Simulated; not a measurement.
# C₆H₁₈N₄W: single points with varied inputs

Aim: run C₆H₁₈N₄W under a spread of inputs, and see what each costs and gives.

Method: the settings change from run to run; program: unnamed code, Gaussian basis.

## 1. The relaxed structure

The geometry comes from an earlier relaxation with PBE0-D4 in a triple-zeta def2 set; it is a stationary point, not always the lowest conformer. W takes a core potential in def2 sets; no spin-orbit term is included.

SMILES `C[N]=[W](=[N]C)([N](C)C)[N](C)C`, 29 atoms, charge 0, spin multiplicity 1.

Atoms are counted from 1 here; the program's logs count them from 0.

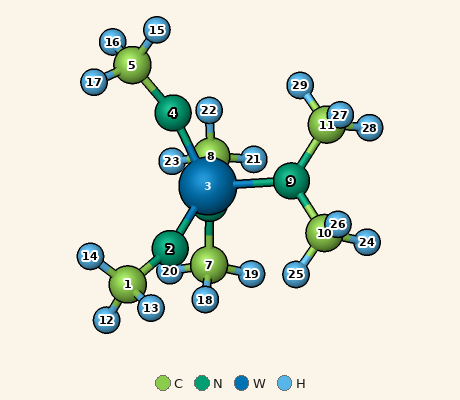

The geometry (colours as in the key); atoms are numbered from 1 in the order of the file.

## 2. BHLYP/def2-TZVPD

Set apart from the defaults: coordinates scaled by 1.25, D3(BJ) dispersion, relativity set to none.

File in.yaml:

```yaml
crystal:
  periodic: [false, false, false]
  atoms:
    - {symbol: C, position_ang: [1.639316, 2.477668, 2.943873]}
    - {symbol: N, position_ang: [1.039812, 1.301416, 1.764305]}
    - {symbol: W, position_ang: [-0.043131, 0.365550, 0.087039]}
    - {symbol: N, position_ang: [-1.391350, 1.687113, -1.052130]}
    - {symbol: C, position_ang: [-2.294655, 3.102492, -1.613517]}
    - {symbol: N, position_ang: [-1.422737, -1.442999, 1.029691]}
    - {symbol: C, position_ang: [-1.013618, -2.339170, 2.541478]}
    - {symbol: C, position_ang: [-2.961154, -2.028183, 0.290321]}
    - {symbol: N, position_ang: [1.648578, -0.481779, -1.488683]}
    - {symbol: C, position_ang: [3.314181, -0.981875, -1.007518]}
    - {symbol: C, position_ang: [1.368171, -0.675557, -3.260640]}
    - {symbol: H, position_ang: [1.339502, 2.082374, 4.222128]}
    - {symbol: H, position_ang: [3.002817, 2.597539, 2.862817]}
    - {symbol: H, position_ang: [1.098534, 3.722113, 2.753760]}
    - {symbol: H, position_ang: [-1.982984, 3.394330, -2.916497]}
    - {symbol: H, position_ang: [-3.645179, 2.871992, -1.558572]}
    - {symbol: H, position_ang: [-2.030050, 4.216512, -0.861078]}
    - {symbol: H, position_ang: [0.115067, -1.833890, 3.112818]}
    - {symbol: H, position_ang: [-0.806263, -3.674325, 2.289882]}
    - {symbol: H, position_ang: [-2.035922, -2.248578, 3.456496]}
    - {symbol: H, position_ang: [-2.863765, -3.345871, -0.088044]}
    - {symbol: H, position_ang: [-3.279158, -1.292014, -0.810854]}
    - {symbol: H, position_ang: [-4.001209, -1.934592, 1.184815]}
    - {symbol: H, position_ang: [3.528046, -2.315566, -1.261433]}
    - {symbol: H, position_ang: [3.519676, -0.763795, 0.321347]}
    - {symbol: H, position_ang: [4.260476, -0.274092, -1.710479]}
    - {symbol: H, position_ang: [2.296579, 0.035240, -3.984106]}
    - {symbol: H, position_ang: [1.472516, -1.991943, -3.641646]}
    - {symbol: H, position_ang: [0.127903, -0.230122, -3.605575]}
basis:
  gaussian: {orbitals: def2-TZVPD}
hamiltonian: {xc: {name: BHLYP}, dispersion: d3bj, pseudopotentials: {relativity: none}}
output: {forces: true}
```

On the command line:

```sh
$ dft run in.yaml --threads 11 --pin off --events-out ev --progress --plain --max-ram 174080MiB --backend cuda --devices 0, --max-vram 75GiB
```

The program printed, shortened:

```text
Functional definition: BHLYP
  name "BHLYP"
  cite "Becke, J. Chem. Phys. 98, 1372 (1993) doi:10.1063/1.464304"
  cite "Becke, Phys. Rev. A 38, 3098 (1988) doi:10.1103/PhysRevA.38.3098"
  cite "Lee, Yang & Parr, Phys. Rev. B 37, 785 (1988) doi:10.1103/PhysRevB.37.785"
[...]
3539 factors; their error is unknown
[...]
mean field -14262.45616336 eV, -524.1355965633 hartree, gradient 2.7e-5 eV, S^2 0.000000; 0 other end points of the search recorded, 0 dependent functions left out
[...]
reference -14262.45655819 eV, -524.1356110732 hartree; 48, 48 occupied and 527, 527 virtual orbitals, 3539 factors
Total energy: -14263.38896768 eV, -524.1698764898 hartree
Atom 0 at     1.639316     2.477668     2.943873 Å, force     0.116921     0.700066     0.409540 eV/Å
Atom 1 at     1.039812     1.301416     1.764305 Å, force    -2.258161    -0.959416    -3.119796 eV/Å
Atom 2 at    -0.043131     0.365550     0.087039 Å, force    -0.570056     4.858277     1.158931 eV/Å
Atom 3 at    -1.391350     1.687113    -1.052130 Å, force     2.574804    -1.724457     2.480503 eV/Å
Atom 4 at    -2.294655     3.102492    -1.613517 Å, force    -0.288226     0.764835    -0.060070 eV/Å
Atom 5 at    -1.422737    -1.442999     1.029691 Å, force    -0.315640    -0.537297     0.201048 eV/Å
Atom 6 at    -1.013618    -2.339170     2.541478 Å, force    -0.059123    -0.357419     0.472787 eV/Å
[...]
Atom 13 at     1.098534     3.722113     2.753760 Å, force     1.778272    -4.541349     0.454922 eV/Å
Atom 14 at    -1.982984     3.394330    -2.916497 Å, force    -0.866756    -1.332149     4.660742 eV/Å
Atom 15 at    -3.645179     2.871992    -1.558572 Å, force     4.900698     0.479935    -0.050716 eV/Å
Atom 16 at    -2.030050     4.216512    -0.861078 Å, force    -0.763011    -4.128955    -2.522325 eV/Å
Atom 17 at     0.115067    -1.833890     3.112818 Å, force    -4.030306    -1.578014    -2.292789 eV/Å
Atom 18 at    -0.806263    -3.674325     2.289882 Å, force    -0.760554     4.725700     0.650753 eV/Å
Atom 19 at    -2.035922    -2.248578     3.456496 Å, force     3.470604    -0.185082    -3.349052 eV/Å
Atom 20 at    -2.863765    -3.345871    -0.088044 Å, force    -0.113935     4.622767     1.396831 eV/Å
Atom 21 at    -3.279158    -1.292014    -0.810854 Å, force     1.413606    -2.446920     4.000808 eV/Å
Atom 22 at    -4.001209    -1.934592     1.184815 Å, force     3.785068    -0.235741    -2.985540 eV/Å
Atom 23 at     3.528046    -2.315566    -1.261433 Å, force    -0.975745     4.659939     0.816669 eV/Å
Atom 24 at     3.519676    -0.763795     0.321347 Å, force    -1.048149    -0.651225    -4.740156 eV/Å
Atom 25 at     4.260476    -0.274092    -1.710479 Å, force    -3.480841    -2.364641     2.363843 eV/Å
Atom 26 at     2.296579     0.035240    -3.984106 Å, force    -3.166112    -2.414966     2.727510 eV/Å
Atom 27 at     1.472516    -1.991943    -3.641646 Å, force    -0.330905     4.558296     1.564217 eV/Å
Atom 28 at     0.127903    -0.230122    -3.605575 Å, force     4.392248    -1.506839     1.558297 eV/Å
Dipole moment:    -0.029358     0.251687     0.060113 e Å
```

It took 6 s on 1 × H100 with 11 threads of AMD EPYC 7R13, shared host.

Largest force 5.027 eV/Å, dipole 1.25 D.

## 3. RPBE/def2-SVPD

Set apart from the defaults: charge +1, multiplicity 2, relativity set to none.

File in.yaml:

```yaml
crystal:
  periodic: [false, false, false]
  atoms:
    - {symbol: C, position_ang: [1.311453, 1.982134, 2.355098]}
    - {symbol: N, position_ang: [0.831850, 1.041133, 1.411444]}
    - {symbol: W, position_ang: [-0.034505, 0.292440, 0.069631]}
    - {symbol: N, position_ang: [-1.113080, 1.349690, -0.841704]}
    - {symbol: C, position_ang: [-1.835724, 2.481994, -1.290813]}
    - {symbol: N, position_ang: [-1.138190, -1.154400, 0.823753]}
    - {symbol: C, position_ang: [-0.810894, -1.871336, 2.033183]}
    - {symbol: C, position_ang: [-2.368924, -1.622547, 0.232257]}
    - {symbol: N, position_ang: [1.318863, -0.385423, -1.190947]}
    - {symbol: C, position_ang: [2.651345, -0.785500, -0.806014]}
    - {symbol: C, position_ang: [1.094537, -0.540446, -2.608512]}
    - {symbol: H, position_ang: [1.071602, 1.665900, 3.377702]}
    - {symbol: H, position_ang: [2.402254, 2.078031, 2.290254]}
    - {symbol: H, position_ang: [0.878827, 2.977690, 2.203008]}
    - {symbol: H, position_ang: [-1.586387, 2.715464, -2.333198]}
    - {symbol: H, position_ang: [-2.916143, 2.297594, -1.246858]}
    - {symbol: H, position_ang: [-1.624040, 3.373209, -0.688862]}
    - {symbol: H, position_ang: [0.092054, -1.467112, 2.490255]}
    - {symbol: H, position_ang: [-0.645010, -2.939460, 1.831906]}
    - {symbol: H, position_ang: [-1.628738, -1.798862, 2.765197]}
    - {symbol: H, position_ang: [-2.291012, -2.676697, -0.070435]}
    - {symbol: H, position_ang: [-2.623326, -1.033611, -0.648683]}
    - {symbol: H, position_ang: [-3.200967, -1.547673, 0.947852]}
    - {symbol: H, position_ang: [2.822437, -1.852453, -1.009146]}
    - {symbol: H, position_ang: [2.815741, -0.611036, 0.257078]}
    - {symbol: H, position_ang: [3.408381, -0.219274, -1.368383]}
    - {symbol: H, position_ang: [1.837263, 0.028192, -3.187285]}
    - {symbol: H, position_ang: [1.178013, -1.593555, -2.913317]}
    - {symbol: H, position_ang: [0.102322, -0.184098, -2.884460]}
basis:
  gaussian: {orbitals: def2-SVPD}
total_charge: 1
magnetization: {spin_polarized: true, initial_magnetization: 1}
hamiltonian: {xc: {name: RPBE}, pseudopotentials: {relativity: none}}
output: {forces: true}
```

The command is unchanged.

The program printed, shortened:

```text
Functional definition: RPBE
  name "RPBE"
  cite "Hammer, Hansen & Nørskov, Phys. Rev. B 59, 7413 (1999) doi:10.1103/PhysRevB.59.7413"
  cite "Perdew, Burke & Ernzerhof, Phys. Rev. Lett. 77, 3865 (1996) doi:10.1103/PhysRevLett.77.3865"
[...]
3182 factors; their error is unknown
[...]
mean field -14291.39534334 eV, -525.1990918122 hartree, gradient 6.7e-6 eV, S^2 0.761081; 6 other end points of the search recorded, 0 dependent functions left out
[...]
reference -14291.39541049 eV, -525.1990942798 hartree; 48, 47 occupied and 331, 332 virtual orbitals, 3182 factors
Total energy: -14291.39541049 eV, -525.1990942798 hartree
Atom 0 at     1.311453     1.982134     2.355098 Å, force    -0.071737     0.275820     0.014838 eV/Å
Atom 1 at     0.831850     1.041133     1.411444 Å, force     0.493536     0.192456     0.676034 eV/Å
[...]
Atom 19 at    -1.628738    -1.798862     2.765197 Å, force    -0.328722     0.030357     0.211562 eV/Å
Atom 20 at    -2.291012    -2.676697    -0.070435 Å, force     0.066738    -0.415467    -0.024151 eV/Å
Atom 21 at    -2.623326    -1.033611    -0.648683 Å, force    -0.144680     0.224005    -0.379712 eV/Å
Atom 22 at    -3.200967    -1.547673     0.947852 Å, force    -0.253092     0.018387     0.298855 eV/Å
Atom 23 at     2.822437    -1.852453    -1.009146 Å, force     0.027427    -0.386017    -0.167056 eV/Å
Atom 24 at     2.815741    -0.611036     0.257078 Å, force     0.111534     0.056970     0.446750 eV/Å
Atom 25 at     3.408381    -0.219274    -1.368383 Å, force     0.227020     0.204589    -0.245630 eV/Å
Atom 26 at     1.837263     0.028192    -3.187285 Å, force     0.302580     0.192745    -0.158183 eV/Å
Atom 27 at     1.178013    -1.593555    -2.913317 Å, force     0.116395    -0.399969    -0.064162 eV/Å
Atom 28 at     0.102322    -0.184098    -2.884460 Å, force    -0.412937     0.139526    -0.160166 eV/Å
Dipole moment:     0.037331    -0.316259    -0.075201 e Å
```

It took 6.5 s on 1 × H100 with 11 threads of AMD EPYC 7R13, shared host.

Largest force 0.859 eV/Å, ⟨S²⟩ 0.761.

## 4. PBEsol/def2-TZVPP

Set apart from the defaults: a point charge of -1.00 e beside it.

Edit in.yaml of step 3 so:

```diff
@@ -33,6 +33,3 @@
 basis:
-  gaussian: {orbitals: def2-SVPD}
-total_charge: 1
-magnetization: {spin_polarized: true, initial_magnetization: 1}
-hamiltonian: {xc: {name: RPBE}, pseudopotentials: {relativity: none}}
-output: {forces: true}
+  gaussian: {orbitals: def2-TZVPP, point_charges: [{charge: -1.00, position_ang: [5.997, 0.477, 0.820]}]}
+hamiltonian: {xc: {name: PBEsol}}
```

Launched as before.

The program printed:

```text
Functional definition: PBEsol
  name "PBEsol"
  cite "Perdew et al., Phys. Rev. Lett. 100, 136406 (2008) doi:10.1103/PhysRevLett.100.136406"
  cite "Perdew, Burke & Ernzerhof, Phys. Rev. Lett. 77, 3865 (1996) doi:10.1103/PhysRevLett.77.3865"
  parent pbesol
  exchange = pbesol_x
  correlation = pbesol_c
3097 factors; their error is unknown
mean field evaluation 1: about -14189.9922 eV, gradient 1.5e2 eV
mean field evaluation 2: about -13948.8175 eV, gradient 3.5e2 eV
mean field evaluation 4: about -14228.9564 eV, gradient 7.5e1 eV
mean field evaluation 8: about -14240.5400 eV, gradient 5.2e0 eV
mean field evaluation 16: about -14240.5162 eV, gradient 9.6e-2 eV
mean field -14240.51619303 eV, -523.3293175252 hartree, gradient 2.2e-5 eV, S^2 0.000000; 0 other end points of the search recorded, 0 dependent functions left out
reference -14240.51626961 eV, -523.3293203396 hartree; 48, 48 occupied and 570, 570 virtual orbitals, 3097 factors
Total energy: -14240.51626961 eV, -523.3293203396 hartree
```

It took 3.6 s on 1 × H100 with 11 threads of AMD EPYC 7R13, shared host.

## 5. B3LYP5/x2c-TZVPPall

Options: finite nuclei.

Edit in.yaml of step 4 so:

```diff
@@ -33,3 +33,4 @@
 basis:
-  gaussian: {orbitals: def2-TZVPP, point_charges: [{charge: -1.00, position_ang: [5.997, 0.477, 0.820]}]}
-hamiltonian: {xc: {name: PBEsol}}
+  gaussian: {orbitals: x2c-TZVPPall, nuclear_model: gaussian}
+hamiltonian: {xc: {name: B3LYP5}}
+output: {forces: true}
```

The command is unchanged.

The program printed, shortened:

```text
Functional definition: B3LYP5
  name "B3LYP5"
  cite "Stephens, Devlin, Chabalowski & Frisch, J. Phys. Chem. 98, 11623 (1994) doi:10.1021/j100096a001"
  cite "Becke, Phys. Rev. A 38, 3098 (1988) doi:10.1103/PhysRevA.38.3098"
  cite "Lee, Yang & Parr, Phys. Rev. B 37, 785 (1988) doi:10.1103/PhysRevB.37.785"
  cite "Vosko, Wilk & Nusair, Can. J. Phys. 58, 1200 (1980) doi:10.1139/p80-159"
[...]
3711 factors; their error is unknown
[...]
mean field -451772.84226007 eV, -16602.3457304268 hartree, gradient 8.2e-6 eV, S^2 0.000000; 0 other end points of the search recorded, 0 dependent functions left out
[...]
reference -451772.84274288 eV, -16602.3457481695 hartree; 78, 78 occupied and 581, 581 virtual orbitals, 3711 factors
Total energy: -451772.84274288 eV, -16602.3457481695 hartree
Relativity: scalar
[...]
Atom 19 at    -1.628738    -1.798862     2.765197 Å, force     0.031391    -0.018277    -0.010013 eV/Å
Atom 20 at    -2.291012    -2.676697    -0.070435 Å, force    -0.024052     0.030450     0.006528 eV/Å
Atom 21 at    -2.623326    -1.033611    -0.648683 Å, force    -0.005931    -0.058219     0.053730 eV/Å
Atom 22 at    -3.200967    -1.547673     0.947852 Å, force     0.012308    -0.015166    -0.032185 eV/Å
Atom 23 at     2.822437    -1.852453    -1.009146 Å, force     0.016450     0.034640     0.008879 eV/Å
Atom 24 at     2.815741    -0.611036     0.257078 Å, force     0.015761    -0.025268    -0.073672 eV/Å
Atom 25 at     3.408381    -0.219274    -1.368383 Å, force    -0.007005    -0.030185     0.021309 eV/Å
Atom 26 at     1.837263     0.028192    -3.187285 Å, force    -0.026038    -0.027302    -0.000847 eV/Å
Atom 27 at     1.178013    -1.593555    -2.913317 Å, force    -0.001694     0.037478    -0.012068 eV/Å
Atom 28 at     0.102322    -0.184098    -2.884460 Å, force     0.070946    -0.033922    -0.009631 eV/Å
Dipole moment:     0.007191    -0.059975    -0.014234 e Å
```

Run time: 8.5 s. Hardware: 1 × H100 with 11 threads of AMD EPYC 7R13, shared host.

Largest force 0.360 eV/Å, dipole 0.30 D.

## 6. r2SCAN0/def2-SVP

Options: atoms shaken by 0.03 Å, D3(BJ) with three-body dispersion.

File in.yaml:

```yaml
crystal:
  periodic: [false, false, false]
  atoms:
    - {symbol: C, position_ang: [1.288005, 2.022268, 2.338188]}
    - {symbol: N, position_ang: [0.847343, 1.083068, 1.380119]}
    - {symbol: W, position_ang: [-0.057148, 0.273109, 0.053728]}
    - {symbol: N, position_ang: [-1.145954, 1.341865, -0.783355]}
    - {symbol: C, position_ang: [-1.836848, 2.486777, -1.332585]}
    - {symbol: N, position_ang: [-1.114859, -1.193020, 0.818564]}
    - {symbol: C, position_ang: [-0.784701, -1.846720, 2.042469]}
    - {symbol: C, position_ang: [-2.385875, -1.559808, 0.230340]}
    - {symbol: N, position_ang: [1.357299, -0.384916, -1.229661]}
    - {symbol: C, position_ang: [2.648921, -0.803955, -0.813796]}
    - {symbol: C, position_ang: [1.089865, -0.526980, -2.585605]}
    - {symbol: H, position_ang: [1.060701, 1.638215, 3.412196]}
    - {symbol: H, position_ang: [2.387916, 2.082731, 2.287067]}
    - {symbol: H, position_ang: [0.904806, 2.983105, 2.237549]}
    - {symbol: H, position_ang: [-1.602257, 2.705521, -2.342715]}
    - {symbol: H, position_ang: [-2.906256, 2.273855, -1.226263]}
    - {symbol: H, position_ang: [-1.625444, 3.386035, -0.697422]}
    - {symbol: H, position_ang: [0.137171, -1.474762, 2.459825]}
    - {symbol: H, position_ang: [-0.647404, -2.968290, 1.779603]}
    - {symbol: H, position_ang: [-1.613164, -1.817433, 2.733506]}
    - {symbol: H, position_ang: [-2.275012, -2.697966, -0.078635]}
    - {symbol: H, position_ang: [-2.622072, -1.035147, -0.686217]}
    - {symbol: H, position_ang: [-3.226047, -1.543210, 0.948237]}
    - {symbol: H, position_ang: [2.801361, -1.822702, -0.994675]}
    - {symbol: H, position_ang: [2.822868, -0.600858, 0.261767]}
    - {symbol: H, position_ang: [3.453144, -0.196578, -1.381879]}
    - {symbol: H, position_ang: [1.799015, 0.066681, -3.199247]}
    - {symbol: H, position_ang: [1.173150, -1.646590, -2.893051]}
    - {symbol: H, position_ang: [0.073326, -0.143587, -2.898657]}
basis:
  gaussian: {orbitals: def2-SVP}
hamiltonian: {xc: {name: r2SCAN0}, dispersion: d3bjatm}
```

On the command line:

```sh
$ dft run in.yaml --threads 11 --pin off --events-out ev --progress --plain --max-ram 174080MiB --backend cpu
```

The program printed, shortened:

```text
Functional definition: r2SCAN0
  name "r2SCAN0"
  cite "Bursch, Neugebauer, Ehlert & Grimme, J. Chem. Phys. 156, 134105 (2022) doi:10.1063/5.0086040"
  cite "Furness, Kaplan, Ning, Perdew & Sun, J. Phys. Chem. Lett. 11, 8208 (2020) doi:10.1021/acs.jpclett.0c02405"
  cite "Furness, Kaplan, Ning, Perdew & Sun, J. Phys. Chem. Lett. 11, 9248 (2020) doi:10.1021/acs.jpclett.0c03077"
  parent r2scan
[...]
3027 factors; their error is unknown
[...]
mean field -14283.81929896 eV, -524.9206773164 hartree, gradient 2.7e-5 eV, S^2 0.000000; 0 other end points of the search recorded, 0 dependent functions left out
reference -14283.81931605 eV, -524.9206779444 hartree; 48, 48 occupied and 214, 214 virtual orbitals, 3027 factors
Total energy: -14284.12769766 eV, -524.9320107596 hartree
```

Run time: 4.4 s. Hardware: 11 threads of AMD EPYC 7R13, shared host.

## 7. wB97/def2-SVPD

Set apart from the defaults: charge +1, multiplicity 2, relativity set to scalar.

File in.yaml:

```yaml
crystal:
  periodic: [false, false, false]
  atoms:
    - {symbol: C, position_ang: [1.311453, 1.982134, 2.355098]}
    - {symbol: N, position_ang: [0.831850, 1.041133, 1.411444]}
    - {symbol: W, position_ang: [-0.034505, 0.292440, 0.069631]}
    - {symbol: N, position_ang: [-1.113080, 1.349690, -0.841704]}
    - {symbol: C, position_ang: [-1.835724, 2.481994, -1.290813]}
    - {symbol: N, position_ang: [-1.138190, -1.154400, 0.823753]}
    - {symbol: C, position_ang: [-0.810894, -1.871336, 2.033183]}
    - {symbol: C, position_ang: [-2.368924, -1.622547, 0.232257]}
    - {symbol: N, position_ang: [1.318863, -0.385423, -1.190947]}
    - {symbol: C, position_ang: [2.651345, -0.785500, -0.806014]}
    - {symbol: C, position_ang: [1.094537, -0.540446, -2.608512]}
    - {symbol: H, position_ang: [1.071602, 1.665900, 3.377702]}
    - {symbol: H, position_ang: [2.402254, 2.078031, 2.290254]}
    - {symbol: H, position_ang: [0.878827, 2.977690, 2.203008]}
    - {symbol: H, position_ang: [-1.586387, 2.715464, -2.333198]}
    - {symbol: H, position_ang: [-2.916143, 2.297594, -1.246858]}
    - {symbol: H, position_ang: [-1.624040, 3.373209, -0.688862]}
    - {symbol: H, position_ang: [0.092054, -1.467112, 2.490255]}
    - {symbol: H, position_ang: [-0.645010, -2.939460, 1.831906]}
    - {symbol: H, position_ang: [-1.628738, -1.798862, 2.765197]}
    - {symbol: H, position_ang: [-2.291012, -2.676697, -0.070435]}
    - {symbol: H, position_ang: [-2.623326, -1.033611, -0.648683]}
    - {symbol: H, position_ang: [-3.200967, -1.547673, 0.947852]}
    - {symbol: H, position_ang: [2.822437, -1.852453, -1.009146]}
    - {symbol: H, position_ang: [2.815741, -0.611036, 0.257078]}
    - {symbol: H, position_ang: [3.408381, -0.219274, -1.368383]}
    - {symbol: H, position_ang: [1.837263, 0.028192, -3.187285]}
    - {symbol: H, position_ang: [1.178013, -1.593555, -2.913317]}
    - {symbol: H, position_ang: [0.102322, -0.184098, -2.884460]}
basis:
  gaussian: {orbitals: def2-SVPD}
total_charge: 1
magnetization: {spin_polarized: true, initial_magnetization: 1}
hamiltonian: {xc: {name: wB97}, pseudopotentials: {relativity: scalar}}
```

On the command line:

```sh
$ dft run in.yaml --threads 11 --pin off --events-out ev --progress --plain --max-ram 174080MiB --backend cuda --devices 0, --max-vram 75GiB
```

The program printed, shortened:

```text
Functional definition: wB97
  name "wB97"
  cite "Chai & Head-Gordon, J. Chem. Phys. 128, 084106 (2008) doi:10.1063/1.2834918"
  cite "Becke, J. Chem. Phys. 107, 8554 (1997) doi:10.1063/1.475007"
[...]
  # The coefficients of nought are those of the uniform gas.
[...]
      + integral(e_c_pw_opposite_spin*poly(b97_u_opposite, 1, cos1, cos2, cos3, cos4))
3182 factors; their error is unknown
1470 factors; integrals over basis functions are off by at most 5.5e-6 eV
[...]
mean field -14290.01021249 eV, -525.1481891923 hartree, gradient 4.3e-6 eV, S^2 0.834820; 4 other end points of the search recorded, 0 dependent functions left out
reference -14290.01019502 eV, -525.1481885504 hartree; 48, 47 occupied and 331, 332 virtual orbitals, 3182 factors
Total energy: -14290.01019502 eV, -525.1481885504 hartree
Relativity: scalar
```

It took 12 s on 1 × H100 with 11 threads of AMD EPYC 7R13, shared host.

⟨S²⟩ 0.835.

(Continued in part 2 of 2.)
